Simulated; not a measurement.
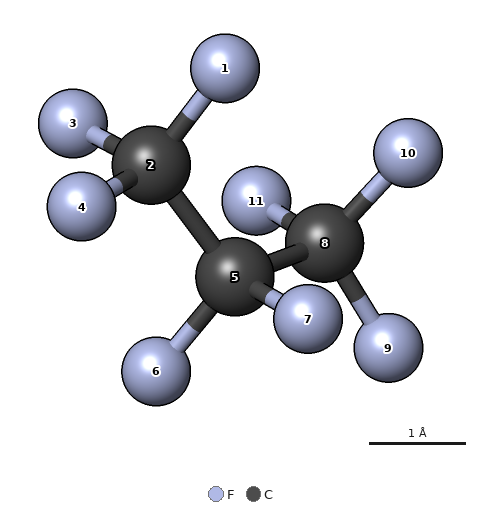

Fig. 1: The input geometry (ball-and-stick view, seen at a tilt; atoms are numbered from 1 in the order of the input). Bond lengths as drawn: C–C 1.56 Å and C–F 1.34 to 1.35 Å.

Geometry relaxation of C3F8

System: C3F8, SMILES FC(F)(F)C(F)(F)C(F)(F)F.
Method: RKS PBE0-D4/def2-TZVP.

The geometry: PBE-D4/def2-SVP start. Figures and captions count atoms from 1; the log counts them from 0 in places.

**What the program printed**
```
Functional definition: PBE0
  name "PBE0"
  cite "Adamo & Barone, J. Chem. Phys. 110, 6158 (1999) doi:10.1063/1.478522"
  cite "Perdew, Burke & Ernzerhof, Phys. Rev. Lett. 77, 3865 (1996) doi:10.1103/PhysRevLett.77.3865"
  parent pbe
  parameter a = 0.25
  parameter kappa = 0.804
  parameter beta = 0.06672455060314922
  exchange = (1 - a)*pbe_x(kappa = kappa, mu = beta*pi^2/3) + a*exact_x
  correlation = pbe_c(beta = beta)
1788 factors; their error is unknown
mean field evaluation 1: about -24828.7843 eV, gradient 5.8e1 eV
mean field evaluation 2: about -24824.1152 eV, gradient 8.3e1 eV
mean field evaluation 4: about -24832.7894 eV, gradient 2.0e0 eV
mean field evaluation 8: about -24832.7928 eV, gradient 3.7e-2 eV
mean field evaluation 16: about -24832.8653 eV, gradient 7.5e-5 eV
mean field -24832.86531339 eV, -912.5909679465 hartree, gradient 3.6e-5 eV, S^2 0.000000; 0 other end points of the search recorded, 0 dependent functions left out
the calculation of the forces begins
reference -24832.86533115 eV, -912.5909685990 hartree; 45, 45 occupied and 296, 296 virtual orbitals, 1788 factors
relax step   1: F+E_penalty+E_count = -24833.09162808 eV  Δ(F+E_penalty+E_count) = +0.000e0 eV  max|allowed force component| = 7.251e-1 eV/Å  Δτ_max = 0.0000 Å  (28 SCF iters, accepted)
these checks for a lower state are left out or cut short: starts, cluster_reference, orbital_swaps, neighbouring_geometries, increment
1788 factors; their error is unknown
mean field -24832.91596686 eV, -912.5928294270 hartree, gradient 1.4e-5 eV, S^2 0.000000; 0 other end points of the search recorded, 0 dependent functions left out
the calculation of the forces begins
reference -24832.91598458 eV, -912.5928300785 hartree; 45, 45 occupied and 296, 296 virtual orbitals, 1788 factors
relax step   2: F+E_penalty+E_count = -24833.14287979 eV  Δ(F+E_penalty+E_count) = -5.125e-2 eV  max|allowed force component| = 2.835e-1 eV/Å  Δτ_max = 0.0134 Å  (32 SCF iters, accepted)
these checks for a lower state are left out or cut short: starts, cluster_reference, orbital_swaps, neighbouring_geometries, increment
1788 factors; their error is unknown
mean field evaluation 32: about -24832.9240 eV, gradient 1.4e-5 eV
mean field -24832.92402171 eV, -912.5931254373 hartree, gradient 1.4e-5 eV, S^2 0.000000; 0 other end points of the search recorded, 0 dependent functions left out
the calculation of the forces begins
reference -24832.92403942 eV, -912.5931260882 hartree; 45, 45 occupied and 296, 296 virtual orbitals, 1788 factors
relax step   3: F+E_penalty+E_count = -24833.15138308 eV  Δ(F+E_penalty+E_count) = -8.503e-3 eV  max|allowed force component| = 2.103e-2 eV/Å  Δτ_max = 0.0095 Å  (31 SCF iters, accepted)
these checks for a lower state are left out or cut short: starts, cluster_reference, orbital_swaps, neighbouring_geometries, increment
1788 factors; their error is unknown
mean field -24832.92411233 eV, -912.5931287678 hartree, gradient 1.4e-5 eV, S^2 0.000000; 0 other end points of the search recorded, 0 dependent functions left out
the calculation of the forces begins
reference -24832.92413005 eV, -912.5931294188 hartree; 45, 45 occupied and 296, 296 virtual orbitals, 1788 factors
relax step   4: F+E_penalty+E_count = -24833.15142003 eV  Δ(F+E_penalty+E_count) = -3.695e-5 eV  max|allowed force component| = 1.285e-2 eV/Å  Δτ_max = 0.0015 Å  (32 SCF iters, accepted)
these checks for a lower state are left out or cut short: starts, cluster_reference, orbital_swaps, neighbouring_geometries, increment
1788 factors; their error is unknown
mean field -24832.92417560 eV, -912.5931310927 hartree, gradient 1.4e-5 eV, S^2 0.000000; 0 other end points of the search recorded, 0 dependent functions left out
the calculation of the forces begins
reference -24832.92419331 eV, -912.5931317437 hartree; 45, 45 occupied and 296, 296 virtual orbitals, 1788 factors
relax step   5: F+E_penalty+E_count = -24833.15147574 eV  Δ(F+E_penalty+E_count) = -5.571e-5 eV  max|allowed force component| = 1.488e-2 eV/Å  Δτ_max = 0.0101 Å  (31 SCF iters, accepted)
these checks for a lower state are left out or cut short: starts, cluster_reference, orbital_swaps, neighbouring_geometries, increment
1788 factors; their error is unknown
mean field -24832.92423725 eV, -912.5931333583 hartree, gradient 1.4e-5 eV, S^2 0.000000; 0 other end points of the search recorded, 0 dependent functions left out
the calculation of the forces begins
reference -24832.92425497 eV, -912.5931340094 hartree; 45, 45 occupied and 296, 296 virtual orbitals, 1788 factors
relax step   6: F+E_penalty+E_count = -24833.15151382 eV  Δ(F+E_penalty+E_count) = -3.808e-5 eV  max|allowed force component| = 1.824e-2 eV/Å  Δτ_max = 0.0129 Å  (31 SCF iters, accepted)
these checks for a lower state are left out or cut short: starts, cluster_reference, orbital_swaps, neighbouring_geometries, increment
1788 factors; their error is unknown
mean field -24832.92424222 eV, -912.5931335411 hartree, gradient 1.4e-5 eV, S^2 0.000000; 0 other end points of the search recorded, 0 dependent functions left out
the calculation of the forces begins
reference -24832.92425994 eV, -912.5931341922 hartree; 45, 45 occupied and 296, 296 virtual orbitals, 1788 factors
relax step   7: F+E_penalty+E_count = -24833.15152289 eV  Δ(F+E_penalty+E_count) = -9.069e-6 eV  max|allowed force component| = 5.766e-3 eV/Å  Δτ_max = 0.0049 Å  (31 SCF iters, accepted)
these checks for a lower state are left out or cut short: starts, cluster_reference, orbital_swaps, neighbouring_geometries, increment
1788 factors; their error is unknown
mean field evaluation 64: about -24832.9242 eV, gradient 3.5e-4 eV
mean field -24832.92423534 eV, -912.5931332883 hartree, gradient 1.4e-5 eV, S^2 0.000000; 0 other end points of the search recorded, 0 dependent functions left out
the calculation of the forces begins
reference -24832.92425306 eV, -912.5931339394 hartree; 45, 45 occupied and 296, 296 virtual orbitals, 1788 factors
relax step   8: F+E_penalty+E_count = -24833.15152429 eV  Δ(F+E_penalty+E_count) = -1.393e-6 eV  max|allowed force component| = 6.406e-4 eV/Å  Δτ_max = 0.0012 Å  (32 SCF iters, accepted)
```

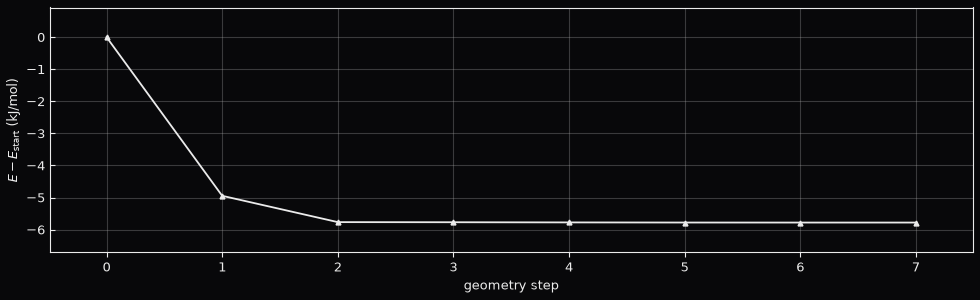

Fig. 2: Progress of the relaxation, step by step (the first geometry is step 0 here and step 1 in the log).

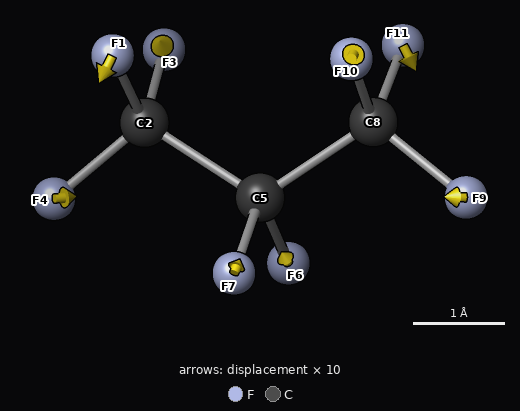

Fig. 3: The starting structure with the displacements as yellow arrows, magnified 10 times (ball-and-stick view, seen at a tilt). The two geometries are laid on each other by the best rigid fit. The largest move after the best rigid fit is that of F1, 0.036 Å. Largest moves by element: F 0.036 Å, C 0.007 Å. Among the contacts that change: C5–F6 1.354 → 1.338 Å, C2–F3 1.342 → 1.325 Å, C2–C5 1.557 → 1.551 Å. After 7 geometry steps the energy has fallen by 5.78 kJ/mol. The largest force component goes from 0.73 to 0.00064 eV/Å. (Atoms are counted from 1 in the order of the input.)

```
1788 factors; their error is unknown
mean field -24832.92423534 eV, -912.5931332883 hartree, gradient 1.4e-5 eV, S^2 0.000000; 1 other end points of the search recorded, 0 dependent functions left out
the calculation of the forces begins
reference -24832.92425306 eV, -912.5931339394 hartree; 45, 45 occupied and 296, 296 virtual orbitals, 1788 factors
Total energy: -24833.15154200 eV, -912.6014866539 hartree
Atom 0 at     0.701469    -1.129037    -1.529187 Å, force    -0.000599     0.000144    -0.000217 eV/Å
Atom 1 at    -0.365004    -0.407565    -1.215070 Å, force     0.000269    -0.000306     0.000427 eV/Å
Atom 2 at    -1.352911    -1.221848    -0.872255 Å, force     0.000190     0.000206    -0.000436 eV/Å
Atom 3 at    -0.736382     0.292736    -2.277483 Å, force     0.000214    -0.000417     0.000299 eV/Å
Atom 4 at    -0.040278     0.576642    -0.060670 Å, force     0.000071     0.000183    -0.000072 eV/Å
Atom 5 at    -1.139224     1.297213     0.188681 Å, force    -0.000641     0.000110     0.000200 eV/Å
Atom 6 at     0.936843     1.390667    -0.475029 Å, force     0.000463     0.000462    -0.000215 eV/Å
Atom 7 at     0.414653    -0.078465     1.269977 Å, force    -0.000064    -0.000424    -0.000396 eV/Å
Atom 8 at     0.653876     0.879624     2.154228 Å, force     0.000085    -0.000391    -0.000209 eV/Å
Atom 9 at     1.523406    -0.782009     1.090424 Å, force    -0.000303     0.000200     0.000441 eV/Å
Atom 10 at    -0.531047    -0.875058     1.747083 Å, force     0.000315     0.000233     0.000178 eV/Å
Dipole moment:     0.002035    -0.025950     0.002798 e Å
```

**Trajectory as extended XYZ (Å, eV, eV/Å), 8 frames, from step=1 to step=8**
```
11
Properties=species:S:1:pos:R:3:forces:R:3 step=1 energy=-24833.09163
F     0.7023   -1.1594   -1.5090   -0.7251   0.4726   0.1217
C    -0.3710   -0.4077   -1.2170   -0.0803  -0.3205  -0.3041
F    -1.3867   -1.2122   -0.8678    0.6447   0.5053  -0.2968
F    -0.7227    0.2925   -2.3050    0.2190  -0.4771   0.6838
C    -0.0412    0.5827   -0.0612   -0.0457   0.5670  -0.0607
F    -1.1537    1.3111    0.1955    0.6753  -0.4047  -0.1625
F     0.9466    1.4069   -0.4843   -0.6043  -0.4639   0.2552
C     0.4210   -0.0772    1.2717    0.1244  -0.2328   0.3637
F     0.6431    0.8833    2.1805   -0.1331  -0.6390  -0.5631
F     1.5546   -0.7700    1.0823   -0.7195   0.4513   0.1948
F    -0.5269   -0.9071    1.7352    0.6447   0.5418  -0.2320
11
Properties=species:S:1:pos:R:3:forces:R:3 step=2 energy=-24833.14288
F     0.6927   -1.1530   -1.5115   -0.2753   0.1912   0.0599
C    -0.3701   -0.4068   -1.2145   -0.0382  -0.1889  -0.1549
F    -1.3794   -1.2062   -0.8744    0.2514   0.2014  -0.0998
F    -0.7195    0.2918   -2.2920    0.0834  -0.1593   0.2650
C    -0.0407    0.5783   -0.0607   -0.0230   0.2835  -0.0304
F    -1.1443    1.3023    0.1934    0.2628  -0.1646  -0.0628
F     0.9391    1.3971   -0.4804   -0.2334  -0.1878   0.1003
C     0.4200   -0.0770    1.2691    0.0645  -0.1438   0.1908
F     0.6397    0.8793    2.1681   -0.0546  -0.2228  -0.2234
F     1.5465   -0.7637    1.0878   -0.2810   0.1771   0.0594
F    -0.5185   -0.8992    1.7359    0.2434   0.2140  -0.1039
11
Properties=species:S:1:pos:R:3:forces:R:3 step=3 energy=-24833.15138
F     0.6883   -1.1486   -1.5112    0.0038  -0.0027  -0.0035
C    -0.3693   -0.4074   -1.2127    0.0020  -0.0176  -0.0015
F    -1.3741   -1.2029   -0.8758   -0.0041  -0.0060   0.0008
F    -0.7176    0.2922   -2.2827   -0.0065   0.0126  -0.0149
C    -0.0406    0.5769   -0.0606   -0.0018   0.0210  -0.0023
F    -1.1388    1.2974    0.1920   -0.0047   0.0006   0.0005
F     0.9348    1.3914   -0.4780    0.0053   0.0005  -0.0008
C     0.4192   -0.0781    1.2675    0.0005  -0.0170   0.0054
F     0.6374    0.8774    2.1592    0.0034   0.0163   0.0121
F     1.5409   -0.7608    1.0887    0.0053  -0.0049   0.0005
F    -0.5147   -0.8946    1.7344   -0.0032  -0.0029   0.0040
11
Properties=species:S:1:pos:R:3:forces:R:3 step=4 energy=-24833.15142
F     0.6883   -1.1484   -1.5127   -0.0008   0.0018  -0.0011
C    -0.3694   -0.4076   -1.2134    0.0009  -0.0100  -0.0021
F    -1.3740   -1.2036   -0.8766    0.0013  -0.0008  -0.0002
F    -0.7183    0.2927   -2.2832   -0.0019   0.0035  -0.0009
C    -0.0405    0.5768   -0.0606   -0.0011   0.0129  -0.0014
F    -1.1388    1.2973    0.1920   -0.0004  -0.0012  -0.0005
F     0.9351    1.3912   -0.4779    0.0012  -0.0016   0.0006
C     0.4193   -0.0782    1.2682    0.0003  -0.0094   0.0043
F     0.6377    0.8781    2.1596    0.0006   0.0038   0.0003
F     1.5409   -0.7611    1.0897   -0.0010  -0.0006   0.0004
F    -0.5148   -0.8943    1.7357    0.0007   0.0017   0.0006
11
Properties=species:S:1:pos:R:3:forces:R:3 step=5 energy=-24833.15148
F     0.6929   -1.1417   -1.5187   -0.0003   0.0004   0.0005
C    -0.3678   -0.4079   -1.2138   -0.0005   0.0086  -0.0022
F    -1.3666   -1.2103   -0.8750    0.0023  -0.0006   0.0012
F    -0.7248    0.2930   -2.2808   -0.0018  -0.0009  -0.0042
C    -0.0404    0.5771   -0.0607    0.0002  -0.0149   0.0019
F    -1.1390    1.2975    0.1907    0.0022   0.0000  -0.0008
F     0.9360    1.3911   -0.4769   -0.0023  -0.0011   0.0009
C     0.4176   -0.0786    1.2687   -0.0003   0.0088   0.0002
F     0.6431    0.8788    2.1573    0.0018   0.0003   0.0043
F     1.5349   -0.7685    1.0901   -0.0016  -0.0014  -0.0005
F    -0.5205   -0.8878    1.7398    0.0004   0.0006  -0.0014
11
Properties=species:S:1:pos:R:3:forces:R:3 step=6 energy=-24833.15151
F     0.6986   -1.1331   -1.5265   -0.0007   0.0006   0.0001
C    -0.3660   -0.4078   -1.2149   -0.0010   0.0107  -0.0008
F    -1.3574   -1.2183   -0.8734    0.0012   0.0002  -0.0001
F    -0.7330    0.2933   -2.2785    0.0019  -0.0060   0.0038
C    -0.0402    0.5767   -0.0607    0.0006  -0.0182   0.0022
F    -1.1390    1.2972    0.1892   -0.0022   0.0037   0.0004
F     0.9369    1.3903   -0.4756    0.0017   0.0044  -0.0014
C     0.4156   -0.0786    1.2698   -0.0003   0.0108  -0.0019
F     0.6501    0.8798    2.1553    0.0000  -0.0064  -0.0023
F     1.5273   -0.7774    1.0909   -0.0009  -0.0002   0.0003
F    -0.5275   -0.8793    1.7451   -0.0002   0.0003  -0.0004
11
Properties=species:S:1:pos:R:3:forces:R:3 step=7 energy=-24833.15152
F     0.7009   -1.1297   -1.5290   -0.0008   0.0006   0.0007
C    -0.3652   -0.4076   -1.2151   -0.0007   0.0035  -0.0017
F    -1.3537   -1.2213   -0.8725    0.0011   0.0009   0.0001
F    -0.7360    0.2929   -2.2776    0.0010  -0.0025   0.0022
C    -0.0402    0.5767   -0.0607    0.0002  -0.0058   0.0008
F    -1.1391    1.2973    0.1887    0.0007   0.0004  -0.0002
F     0.9371    1.3905   -0.4751   -0.0011   0.0007   0.0001
C     0.4148   -0.0785    1.2700    0.0006   0.0040   0.0006
F     0.6530    0.8798    2.1545   -0.0001  -0.0029  -0.0016
F     1.5242   -0.7811    1.0907   -0.0012   0.0004  -0.0001
F    -0.5304   -0.8759    1.7468    0.0003   0.0007  -0.0009
11
Properties=species:S:1:pos:R:3:forces:R:3 step=8 energy=-24833.15152
F     0.7015   -1.1290   -1.5292   -0.0006   0.0001  -0.0002
C    -0.3650   -0.4076   -1.2151    0.0003  -0.0003   0.0004
F    -1.3529   -1.2218   -0.8723    0.0002   0.0002  -0.0004
F    -0.7364    0.2927   -2.2775    0.0002  -0.0004   0.0003
C    -0.0403    0.5766   -0.0607    0.0001   0.0002  -0.0001
F    -1.1392    1.2972    0.1887   -0.0006   0.0001   0.0002
F     0.9368    1.3907   -0.4750    0.0005   0.0005  -0.0002
C     0.4147   -0.0785    1.2700   -0.0001  -0.0004  -0.0004
F     0.6539    0.8796    2.1542    0.0001  -0.0004  -0.0002
F     1.5234   -0.7820    1.0904   -0.0003   0.0002   0.0004
F    -0.5310   -0.8751    1.7471    0.0003   0.0002   0.0002
```

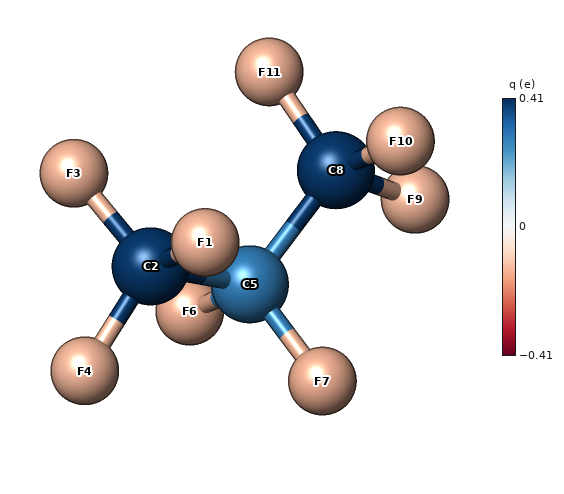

Fig. 4: Mulliken charges, as the colour of each atom (ball-and-stick view, seen at a tilt; atoms are numbered from 1 in the order of the input; Mulliken charges depend strongly on the basis). By element: F −0.14 to −0.13 and C +0.28 to +0.39 e.

This output came from the following input.

**Input**
```yaml
crystal:
  periodic: [false, false, false]
  atoms:
    - {symbol: F, position_ang: [0.702297, -1.159387, -1.509033]}
    - {symbol: C, position_ang: [-0.370986, -0.407672, -1.217035]}
    - {symbol: F, position_ang: [-1.386677, -1.212222, -0.867828]}
    - {symbol: F, position_ang: [-0.722719, 0.292507, -2.305030]}
    - {symbol: C, position_ang: [-0.041163, 0.582674, -0.061187]}
    - {symbol: F, position_ang: [-1.153674, 1.311113, 0.195497]}
    - {symbol: F, position_ang: [0.946565, 1.406949, -0.484342]}
    - {symbol: C, position_ang: [0.421023, -0.077173, 1.271662]}
    - {symbol: F, position_ang: [0.643088, 0.883263, 2.180477]}
    - {symbol: F, position_ang: [1.554569, -0.770048, 1.082288]}
    - {symbol: F, position_ang: [-0.526922, -0.907104, 1.735231]}
basis:
  gaussian: {orbitals: def2-TZVP}
hamiltonian: {xc: pbe0, dispersion: d4}
relax: {f_tol: 0.005, max_steps: 150}
```

Command:
```bash
dft run in.yaml --threads 2 --pin off --events-out ev --progress --plain --max-ram 22528MiB --backend cuda --devices 0, --max-vram 18GiB
```

**Results in brief**

- outcome: converged
- total energy: −24833.1515 eV
- mean-field energy: −24832.9243 eV
- dispersion energy: −0.2273 eV
- SCF solution under orbital rotations: stable
- largest force (length of the vector) at the end: 0.001 eV/Å
- dipole moment: 0.13 D
- hardware: 2 CPU threads and a GPU, shared host
- wall time: 21 s (CPU time 23 s)
- peak memory: 0.99 GiB

Hardware: one NVIDIA H100 GPU, with 2 threads of AMD EPYC 7R13. The machine and GPU were shared with other jobs. The program was a development build.
